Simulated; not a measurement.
# NaSe+ (singlet): PBE, BLYP, r2SCAN, B97M-V, PBE0, B3LYP, wB97M-V, B2PLYP over vertical gaps between states, def2-QZVPP

Aim: run NaSe+ (singlet) with these functionals over vertical gaps between states, and hold them against the top wave-function level at the same points.

Program: an electronic-structure code, Gaussian basis. Level of theory: def2-QZVPP, all electrons in the functionals, frozen cores in the correlation of double hybrids and RPA. These are calculated values, not measurements.

Plan: PBE, BLYP, r2SCAN, B97M-V, PBE0, B3LYP, wB97M-V, B2PLYP, at charge 1, singlet; charge 1, triplet.

4 further runs of the same task are left out: 4 set aside as unsound or not needed.

## (1) What is computed

The geometry is a PBE0/def2-TZVP stationary point (not a proven minimum). No spin-orbit coupling is included. The filled d shell of Se may be among the frozen orbitals whatever the setting's name suggests; the logs give the count.

2 atoms, charge 1, spin multiplicity 1.

Atoms are counted from 1 here; the program's logs count them from 0.

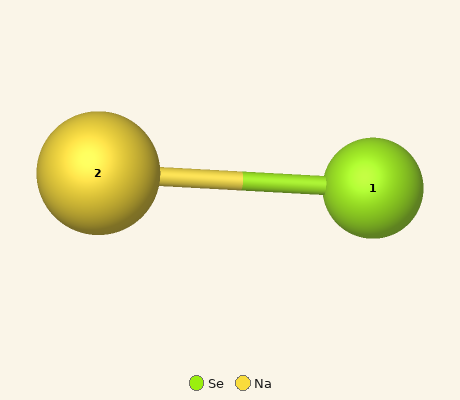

The geometry (selenium green, sodium yellow); atoms are numbered from 1 in the order of the file.

No dispersion term is added; B97M-V, wB97M-V hold VV10 nonlocal correlation. B3LYP takes the VWN-RPA correlation.

The geometry shown and the zero of energy belong to the point charge 1, singlet. The yardstick, RCCSD(T), and other wave-function levels (R restricted, U unrestricted, valence and pair active spaces) come from earlier runs.

## (2) PBE, charge 1, singlet

in.yaml

```yaml
crystal:
  periodic: [false, false, false]
  atoms:
    - {symbol: Se, position_ang: [0.000000, 0.000000, 0.000000]}
    - {symbol: Na, position_ang: [0.000000, 0.000000, 2.952000]}
basis:
  gaussian: {orbitals: "def2-QZVPP.json"}
total_charge: 1
magnetization: {spin_polarized: true, initial_magnetization: 0}
hamiltonian: {xc: {name: PBE}}
output: {orbitals: {seedname: orbitals}}
```

Command:

```
$ dft run in.yaml --threads 1 --pin off --events-out ev --progress --plain --max-ram 2393MiB
```

Output:

```text
Functional definition: PBE
  name "PBE"
  cite "Perdew, Burke & Ernzerhof, Phys. Rev. Lett. 77, 3865 (1996) doi:10.1103/PhysRevLett.77.3865"
  parent pbe
  parameter kappa = 0.804
  parameter beta = 0.06672455060314922
  exchange = pbe_x(kappa = kappa, mu = beta*pi^2/3)
  correlation = pbe_c(beta = beta)
839 factors; their error is unknown
mean field evaluation 1: about -69743.7683 eV, gradient 1.9e1 eV
mean field evaluation 2: about -69743.3201 eV, gradient 2.8e1 eV
mean field evaluation 4: about -69745.6957 eV, gradient 8.3e0 eV
mean field evaluation 8: about -69745.7357 eV, gradient 7.4e0 eV
mean field evaluation 16: about -69745.9168 eV, gradient 2.0e-5 eV
mean field evaluation 32: about -69746.6560 eV, gradient 2.5e-1 eV
mean field evaluation 64: about -69745.9168 eV, gradient 5.5e-5 eV
mean field evaluation 96: about -69746.3667 eV, gradient 6.5e0 eV
mean field evaluation 128: about -69746.6099 eV, gradient 1.1e0 eV
mean field -69747.13316146 eV, -2563.1598673789 hartree, gradient 6.7e-6 eV, S^2 1.005891; 14 other end points of the search recorded, 0 dependent functions left out
reference -69747.13319502 eV, -2563.1598686122 hartree; 22, 22 occupied and 125, 125 virtual orbitals, 839 factors
Total energy: -69747.13319502 eV, -2563.1598686122 hartree
```

Run time: 42 s. Hardware: 1 thread of Arm Neoverse V1, shared host; peak memory 0.32 GiB.

From the report: ⟨S²⟩ of the determinant 1.006 (pure singlet: 0.00). The determinant is far from a pure spin state, so its energy mixes those of several spin states (harmless only where they are near-degenerate, as at dissociation).

## (3) PBE, charge 1, triplet

Edit in.yaml of step 2 so:

```diff
@@ -8,3 +8,3 @@
 total_charge: 1
-magnetization: {spin_polarized: true, initial_magnetization: 0}
+magnetization: {spin_polarized: true, initial_magnetization: 2}
 hamiltonian: {xc: {name: PBE}}
```

Same command.

Output:

```text
Functional definition: PBE
  name "PBE"
  cite "Perdew, Burke & Ernzerhof, Phys. Rev. Lett. 77, 3865 (1996) doi:10.1103/PhysRevLett.77.3865"
  parent pbe
  parameter kappa = 0.804
  parameter beta = 0.06672455060314922
  exchange = pbe_x(kappa = kappa, mu = beta*pi^2/3)
  correlation = pbe_c(beta = beta)
839 factors; their error is unknown
mean field evaluation 1: about -69745.5188 eV, gradient 1.8e1 eV
mean field evaluation 2: about -69745.1244 eV, gradient 2.6e1 eV
mean field evaluation 4: about -69747.5228 eV, gradient 5.3e-1 eV
mean field evaluation 8: about -69747.5117 eV, gradient 1.2e-2 eV
mean field evaluation 16: about -69747.5117 eV, gradient 1.7e-5 eV
mean field evaluation 32: about -69747.0092 eV, gradient 8.0e-1 eV
mean field -69747.51167934 eV, -2563.1737776545 hartree, gradient 1.7e-5 eV, S^2 2.004049; 5 other end points of the search recorded, 0 dependent functions left out
reference -69747.51171427 eV, -2563.1737789380 hartree; 23, 21 occupied and 124, 126 virtual orbitals, 839 factors
Total energy: -69747.51171427 eV, -2563.1737789380 hartree
```

Run time: 14 s. Hardware: 1 thread of Arm Neoverse V1, shared host; peak memory 0.26 GiB.

From the report: ⟨S²⟩ of the determinant 2.004 (pure triplet: 2.00).

From charge 1, singlet: -36.5 kJ/mol.

## (4) BLYP, charge 1, singlet

Edit in.yaml of step 3 so:

```diff
@@ -8,4 +8,3 @@
 total_charge: 1
-magnetization: {spin_polarized: true, initial_magnetization: 2}
-hamiltonian: {xc: {name: PBE}}
-output: {orbitals: {seedname: orbitals}}
+magnetization: {spin_polarized: true, initial_magnetization: 0}
+hamiltonian: {xc: {name: BLYP}}
```

Launched as before.

Output, cut to the lines that bear on the results:

```text
Functional definition: BLYP
  name "BLYP"
  cite "Becke, Phys. Rev. A 38, 3098 (1988) doi:10.1103/PhysRevA.38.3098"
  cite "Lee, Yang & Parr, Phys. Rev. B 37, 785 (1988) doi:10.1103/PhysRevB.37.785"
[...]
839 factors; their error is unknown
[...]
mean field -69761.41466226 eV, -2563.6847028528 hartree, gradient 1.9e-5 eV, S^2 1.004256; 13 other end points of the search recorded, 0 dependent functions left out
reference -69761.41492440 eV, -2563.6847124862 hartree; 22, 22 occupied and 125, 125 virtual orbitals, 839 factors
Total energy: -69761.41492440 eV, -2563.6847124862 hartree
```

Wall time 45 s (1 thread of Arm Neoverse V1, shared host); peak memory 0.31 GiB.

From the report: ⟨S²⟩ of the determinant 1.004 (pure singlet: 0.00). The determinant is far from a pure spin state, so its energy mixes those of several spin states (harmless only where they are near-degenerate, as at dissociation).

## (5) BLYP, charge 1, triplet

Edit in.yaml of step 4 so:

```diff
@@ -8,3 +8,3 @@
 total_charge: 1
-magnetization: {spin_polarized: true, initial_magnetization: 0}
+magnetization: {spin_polarized: true, initial_magnetization: 2}
 hamiltonian: {xc: {name: BLYP}}
```

The command is unchanged.

Output:

```text
Functional definition: BLYP
  name "BLYP"
  cite "Becke, Phys. Rev. A 38, 3098 (1988) doi:10.1103/PhysRevA.38.3098"
  cite "Lee, Yang & Parr, Phys. Rev. B 37, 785 (1988) doi:10.1103/PhysRevB.37.785"
  parameter beta = 0.0042
  parameter a = 0.04918
  parameter b = 0.132
  parameter c = 0.2533
  parameter d = 0.349
  exchange = b88_x(beta = beta)
  correlation = lyp_c(a = a, b = b, c = c, d = d)
839 factors; their error is unknown
mean field evaluation 1: about -69759.5501 eV, gradient 1.9e1 eV
mean field evaluation 2: about -69758.3337 eV, gradient 2.9e1 eV
mean field evaluation 4: about -69761.7266 eV, gradient 6.9e-1 eV
mean field evaluation 8: about -69761.7166 eV, gradient 1.1e-2 eV
mean field evaluation 16: about -69760.9423 eV, gradient 6.6e0 eV
mean field evaluation 32: about -69761.2160 eV, gradient 8.8e-1 eV
mean field -69761.71657055 eV, -2563.6957977778 hartree, gradient 1.1e-5 eV, S^2 2.003132; 5 other end points of the search recorded, 0 dependent functions left out
reference -69761.71683562 eV, -2563.6958075192 hartree; 23, 21 occupied and 124, 126 virtual orbitals, 839 factors
Total energy: -69761.71683562 eV, -2563.6958075192 hartree
```

Wall time 14 s (1 thread of Arm Neoverse V1, shared host); peak memory 0.26 GiB.

From the report: ⟨S²⟩ of the determinant 2.003 (pure triplet: 2.00).

From charge 1, singlet: -29.1 kJ/mol.

## (6) r2SCAN, charge 1, singlet

Edit in.yaml of step 5 so:

```diff
@@ -8,3 +8,3 @@
 total_charge: 1
-magnetization: {spin_polarized: true, initial_magnetization: 2}
-hamiltonian: {xc: {name: BLYP}}
+magnetization: {spin_polarized: true, initial_magnetization: 0}
+hamiltonian: {xc: {name: r2SCAN}}
```

Launched as before.

Output, cut to the lines that bear on the results:

```text
Functional definition: r2SCAN
  name "r2SCAN"
  cite "Furness, Kaplan, Ning, Perdew & Sun, J. Phys. Chem. Lett. 11, 8208 (2020) doi:10.1021/acs.jpclett.0c02405"
  cite "Furness, Kaplan, Ning, Perdew & Sun, J. Phys. Chem. Lett. 11, 9248 (2020) doi:10.1021/acs.jpclett.0c03077"
  parent r2scan
[...]
839 factors; their error is unknown
[...]
mean field -69759.04031384 eV, -2563.5974471578 hartree, gradient 5.8e-6 eV, S^2 1.012254; 12 other end points of the search recorded, 0 dependent functions left out
reference -69759.04032685 eV, -2563.5974476359 hartree; 22, 22 occupied and 125, 125 virtual orbitals, 839 factors
Total energy: -69759.04032685 eV, -2563.5974476359 hartree
```

Run time: 94 s. Hardware: 1 thread of Arm Neoverse V1, shared host; peak memory 0.36 GiB.

From the report: ⟨S²⟩ of the determinant 1.012 (pure singlet: 0.00). The determinant is far from a pure spin state, so its energy mixes those of several spin states (harmless only where they are near-degenerate, as at dissociation).

## (7) r2SCAN, charge 1, triplet

Edit in.yaml of step 6 so:

```diff
@@ -8,3 +8,3 @@
 total_charge: 1
-magnetization: {spin_polarized: true, initial_magnetization: 0}
+magnetization: {spin_polarized: true, initial_magnetization: 2}
 hamiltonian: {xc: {name: r2SCAN}}
```

The command is unchanged.

Output, cut to the lines that bear on the results:

```text
Functional definition: r2SCAN
  name "r2SCAN"
  cite "Furness, Kaplan, Ning, Perdew & Sun, J. Phys. Chem. Lett. 11, 8208 (2020) doi:10.1021/acs.jpclett.0c02405"
  cite "Furness, Kaplan, Ning, Perdew & Sun, J. Phys. Chem. Lett. 11, 9248 (2020) doi:10.1021/acs.jpclett.0c03077"
  parent r2scan
[...]
839 factors; their error is unknown
[...]
mean field -69759.39971782 eV, -2563.6106550104 hartree, gradient 2.1e-5 eV, S^2 2.006549; 5 other end points of the search recorded, 0 dependent functions left out
reference -69759.39973098 eV, -2563.6106554939 hartree; 23, 21 occupied and 124, 126 virtual orbitals, 839 factors
Total energy: -69759.39973098 eV, -2563.6106554939 hartree
```

Run time: 30 s. Hardware: 1 thread of Arm Neoverse V1, shared host; peak memory 0.31 GiB.

From the report: ⟨S²⟩ of the determinant 2.007 (pure triplet: 2.00).

From charge 1, singlet: -34.7 kJ/mol.

## (8) B97M-V, charge 1, singlet

Edit in.yaml of step 7 so:

```diff
@@ -8,3 +8,3 @@
 total_charge: 1
-magnetization: {spin_polarized: true, initial_magnetization: 2}
-hamiltonian: {xc: {name: r2SCAN}}
+magnetization: {spin_polarized: true, initial_magnetization: 0}
+hamiltonian: {xc: {name: B97M-V}}
```

The command is unchanged.

Output, cut to the lines that bear on the results:

```text
Functional definition: B97M-V
  name "B97M-V"
  cite "Mardirossian & Head-Gordon, J. Chem. Phys. 142, 074111 (2015) doi:10.1063/1.4907719"
  cite "Becke, J. Chem. Phys. 107, 8554 (1997) doi:10.1063/1.475007"
  cite "Vydrov & Van Voorhis, J. Chem. Phys. 133, 244103 (2010) doi:10.1063/1.3521275"
  # Of w^i u^j: cxij and so on, Table III.
[...]
  gx(w, u) = cx00 + cx01*u + cx02*u^2 + (cx10 + cx11*u)*w
  gss(w, u) = css00 + css02*u^2 + css10*w + (css32*w^3 + css42*w^4)*u^2
  gos(w, u) = cos00 + cos01*u + cos03*u^3 + cos10*w + cos32*w^3*u^2
[...]
      + integral(e_c_pw_mod_opposite_spin*gos(b97_w_opposite, b97_u_opposite)) + vv10(b, c)
839 factors; their error is unknown
[...]
mean field -69747.04077644 eV, -2563.1564722918 hartree, gradient 3.2e-5 eV, S^2 1.008996; 9 other end points of the search recorded, 0 dependent functions left out
reference -69747.04082405 eV, -2563.1564740417 hartree; 22, 22 occupied and 125, 125 virtual orbitals, 839 factors
Total energy: -69747.04082405 eV, -2563.1564740417 hartree
```

Run time: 2.1 min. Hardware: 1 thread of Arm Neoverse V1, shared host; peak memory 0.45 GiB.

From the report: ⟨S²⟩ of the determinant 1.009 (pure singlet: 0.00). The determinant is far from a pure spin state, so its energy mixes those of several spin states (harmless only where they are near-degenerate, as at dissociation).

## (9) B97M-V, charge 1, triplet

Edit in.yaml of step 8 so:

```diff
@@ -8,3 +8,3 @@
 total_charge: 1
-magnetization: {spin_polarized: true, initial_magnetization: 0}
+magnetization: {spin_polarized: true, initial_magnetization: 2}
 hamiltonian: {xc: {name: B97M-V}}
```

Same command.

Output, cut to the lines that bear on the results:

```text
Functional definition: B97M-V
  name "B97M-V"
  cite "Mardirossian & Head-Gordon, J. Chem. Phys. 142, 074111 (2015) doi:10.1063/1.4907719"
  cite "Becke, J. Chem. Phys. 107, 8554 (1997) doi:10.1063/1.475007"
  cite "Vydrov & Van Voorhis, J. Chem. Phys. 133, 244103 (2010) doi:10.1063/1.3521275"
  # Of w^i u^j: cxij and so on, Table III.
[...]
  gx(w, u) = cx00 + cx01*u + cx02*u^2 + (cx10 + cx11*u)*w
  gss(w, u) = css00 + css02*u^2 + css10*w + (css32*w^3 + css42*w^4)*u^2
  gos(w, u) = cos00 + cos01*u + cos03*u^3 + cos10*w + cos32*w^3*u^2
[...]
      + integral(e_c_pw_mod_opposite_spin*gos(b97_w_opposite, b97_u_opposite)) + vv10(b, c)
839 factors; their error is unknown
[...]
mean field -69747.46106196 eV, -2563.1719174998 hartree, gradient 1.2e-5 eV, S^2 2.006434; 5 other end points of the search recorded, 0 dependent functions left out
reference -69747.46111085 eV, -2563.1719192965 hartree; 23, 21 occupied and 124, 126 virtual orbitals, 839 factors
Total energy: -69747.46111085 eV, -2563.1719192965 hartree
```

Wall time 47 s (1 thread of Arm Neoverse V1, shared host); peak memory 0.4 GiB.

From the report: ⟨S²⟩ of the determinant 2.006 (pure triplet: 2.00).

From charge 1, singlet: -40.6 kJ/mol.

## (10) PBE0, charge 1, singlet

Edit in.yaml of step 9 so:

```diff
@@ -8,3 +8,4 @@
 total_charge: 1
-magnetization: {spin_polarized: true, initial_magnetization: 2}
-hamiltonian: {xc: {name: B97M-V}}
+magnetization: {spin_polarized: true, initial_magnetization: 0}
+hamiltonian: {xc: {name: PBE0}}
+output: {orbitals: {seedname: orbitals}}
```

The command is unchanged.

Output, cut to the lines that bear on the results:

```text
Functional definition: PBE0
  name "PBE0"
  cite "Adamo & Barone, J. Chem. Phys. 110, 6158 (1999) doi:10.1063/1.478522"
  cite "Perdew, Burke & Ernzerhof, Phys. Rev. Lett. 77, 3865 (1996) doi:10.1103/PhysRevLett.77.3865"
  parent pbe
[...]
901 factors; their error is unknown
[...]
mean field -69749.64744247 eV, -2563.2522655018 hartree, gradient 1.8e-5 eV, S^2 1.009027; 9 other end points of the search recorded, 0 dependent functions left out
reference -69749.64746702 eV, -2563.2522664039 hartree; 22, 22 occupied and 125, 125 virtual orbitals, 901 factors
Total energy: -69749.64746702 eV, -2563.2522664039 hartree
```

Wall time 47 s (1 thread of Arm Neoverse V1, shared host); peak memory 0.44 GiB.

From the report: ⟨S²⟩ of the determinant 1.009 (pure singlet: 0.00). The determinant is far from a pure spin state, so its energy mixes those of several spin states (harmless only where they are near-degenerate, as at dissociation).

## (11) PBE0, charge 1, triplet

Edit in.yaml of step 10 so:

```diff
@@ -8,3 +8,3 @@
 total_charge: 1
-magnetization: {spin_polarized: true, initial_magnetization: 0}
+magnetization: {spin_polarized: true, initial_magnetization: 2}
 hamiltonian: {xc: {name: PBE0}}
```

The command is unchanged.

Output:

```text
Functional definition: PBE0
  name "PBE0"
  cite "Adamo & Barone, J. Chem. Phys. 110, 6158 (1999) doi:10.1063/1.478522"
  cite "Perdew, Burke & Ernzerhof, Phys. Rev. Lett. 77, 3865 (1996) doi:10.1103/PhysRevLett.77.3865"
  parent pbe
  parameter a = 0.25
  parameter kappa = 0.804
  parameter beta = 0.06672455060314922
  exchange = (1 - a)*pbe_x(kappa = kappa, mu = beta*pi^2/3) + a*exact_x
  correlation = pbe_c(beta = beta)
901 factors; their error is unknown
mean field evaluation 1: about -69748.4284 eV, gradient 1.7e1 eV
mean field evaluation 2: about -69749.1826 eV, gradient 1.9e1 eV
mean field evaluation 4: about -69749.8117 eV, gradient 2.3e-1 eV
mean field evaluation 8: about -69750.0417 eV, gradient 6.9e-3 eV
mean field evaluation 16: about -69750.0417 eV, gradient 5.6e-5 eV
mean field -69750.04170536 eV, -2563.2667543957 hartree, gradient 1.4e-5 eV, S^2 2.005019; 1 other end points of the search recorded, 0 dependent functions left out
reference -69750.04173087 eV, -2563.2667553332 hartree; 23, 21 occupied and 124, 126 virtual orbitals, 901 factors
Total energy: -69750.04173087 eV, -2563.2667553332 hartree
```

Wall time 11 s (1 thread of Arm Neoverse V1, shared host); peak memory 0.34 GiB.

From the report: ⟨S²⟩ of the determinant 2.005 (pure triplet: 2.00).

From charge 1, singlet: -38.0 kJ/mol.

## (12) B3LYP, charge 1, singlet

Edit in.yaml of step 11 so:

```diff
@@ -8,4 +8,3 @@
 total_charge: 1
-magnetization: {spin_polarized: true, initial_magnetization: 2}
-hamiltonian: {xc: {name: PBE0}}
-output: {orbitals: {seedname: orbitals}}
+magnetization: {spin_polarized: true, initial_magnetization: 0}
+hamiltonian: {xc: {name: B3LYP}}
```

The command is unchanged.

Output, cut to the lines that bear on the results:

```text
Functional definition: B3LYP
  name "B3LYP"
  cite "Stephens, Devlin, Chabalowski & Frisch, J. Phys. Chem. 98, 11623 (1994) doi:10.1021/j100096a001"
  cite "Becke, Phys. Rev. A 38, 3098 (1988) doi:10.1103/PhysRevA.38.3098"
  cite "Lee, Yang & Parr, Phys. Rev. B 37, 785 (1988) doi:10.1103/PhysRevB.37.785"
  cite "Vosko, Wilk & Nusair, Can. J. Phys. 58, 1200 (1980) doi:10.1139/p80-159"
[...]
894 factors; their error is unknown
[...]
mean field -69761.50952097 eV, -2563.6881888463 hartree, gradient 2.0e-5 eV, S^2 1.006119; 9 other end points of the search recorded, 0 dependent functions left out
reference -69761.50971181 eV, -2563.6881958594 hartree; 22, 22 occupied and 125, 125 virtual orbitals, 894 factors
Total energy: -69761.50971181 eV, -2563.6881958594 hartree
```

Run time: 56 s. Hardware: 1 thread of Arm Neoverse V1, shared host; peak memory 0.46 GiB.

From the report: ⟨S²⟩ of the determinant 1.006 (pure singlet: 0.00). The determinant is far from a pure spin state, so its energy mixes those of several spin states (harmless only where they are near-degenerate, as at dissociation).

## (13) B3LYP, charge 1, triplet

Edit in.yaml of step 12 so:

```diff
@@ -8,3 +8,3 @@
 total_charge: 1
-magnetization: {spin_polarized: true, initial_magnetization: 0}
+magnetization: {spin_polarized: true, initial_magnetization: 2}
 hamiltonian: {xc: {name: B3LYP}}
```

Launched as before.

Output, cut to the lines that bear on the results:

```text
Functional definition: B3LYP
  name "B3LYP"
  cite "Stephens, Devlin, Chabalowski & Frisch, J. Phys. Chem. 98, 11623 (1994) doi:10.1021/j100096a001"
  cite "Becke, Phys. Rev. A 38, 3098 (1988) doi:10.1103/PhysRevA.38.3098"
  cite "Lee, Yang & Parr, Phys. Rev. B 37, 785 (1988) doi:10.1103/PhysRevB.37.785"
  cite "Vosko, Wilk & Nusair, Can. J. Phys. 58, 1200 (1980) doi:10.1139/p80-159"
[...]
894 factors; their error is unknown
[...]
mean field -69761.83397527 eV, -2563.7001123216 hartree, gradient 1.1e-5 eV, S^2 2.003681; 1 other end points of the search recorded, 0 dependent functions left out
reference -69761.83416835 eV, -2563.7001194173 hartree; 23, 21 occupied and 124, 126 virtual orbitals, 894 factors
Total energy: -69761.83416835 eV, -2563.7001194173 hartree
```

Run time: 14 s. Hardware: 1 thread of Arm Neoverse V1, shared host; peak memory 0.35 GiB.

From the report: ⟨S²⟩ of the determinant 2.004 (pure triplet: 2.00).

From charge 1, singlet: -31.3 kJ/mol.

## (14) wB97M-V, charge 1, singlet

Edit in.yaml of step 13 so:

```diff
@@ -8,3 +8,4 @@
 total_charge: 1
-magnetization: {spin_polarized: true, initial_magnetization: 2}
-hamiltonian: {xc: {name: B3LYP}}
+magnetization: {spin_polarized: true, initial_magnetization: 0}
+hamiltonian: {xc: {name: wB97M-V}}
+output: {orbitals: {seedname: orbitals}}
```

The command is unchanged.

Output, cut to the lines that bear on the results:

```text
Functional definition: wB97M-V
  name "wB97M-V"
  cite "Mardirossian & Head-Gordon, J. Chem. Phys. 144, 214110 (2016) doi:10.1063/1.4952647"
  cite "Becke, J. Chem. Phys. 107, 8554 (1997) doi:10.1063/1.475007"
  cite "Vydrov & Van Voorhis, J. Chem. Phys. 133, 244103 (2010) doi:10.1063/1.3521275"
  # Of w^i u^j: cxij and so on, Table III.
[...]
  gx(w, u) = 1 - cx + cx01*u + cx10*w
  gss(w, u) = css00 + css04*u^4 + css10*w + css20*w^2 + css43*w^4*u^3
  gos(w, u) = cos00 + cos10*w + (cos20 + cos21*u)*w^2 + (cos60 + cos61*u)*w^6
[...]
      + integral(e_c_pw_mod_opposite_spin*gos(b97_w_opposite, b97_u_opposite)) + vv10(b, c)
876 factors; their error is unknown
168 factors; integrals over basis functions are off by at most 1.4e-4 eV
[...]
mean field -69756.12604113 eV, -2563.4903496112 hartree, gradient 7.1e-6 eV, S^2 1.005387; 5 other end points of the search recorded, 0 dependent functions left out
reference -69756.12607944 eV, -2563.4903510188 hartree; 22, 22 occupied and 125, 125 virtual orbitals, 876 factors
Total energy: -69756.12607944 eV, -2563.4903510188 hartree
```

It took 95 s on 1 thread of Arm Neoverse V1, shared host; peak memory 0.62 GiB.

From the report: ⟨S²⟩ of the determinant 1.005 (pure singlet: 0.00). The determinant is far from a pure spin state, so its energy mixes those of several spin states (harmless only where they are near-degenerate, as at dissociation).

(Continued in part 2 of 2.)
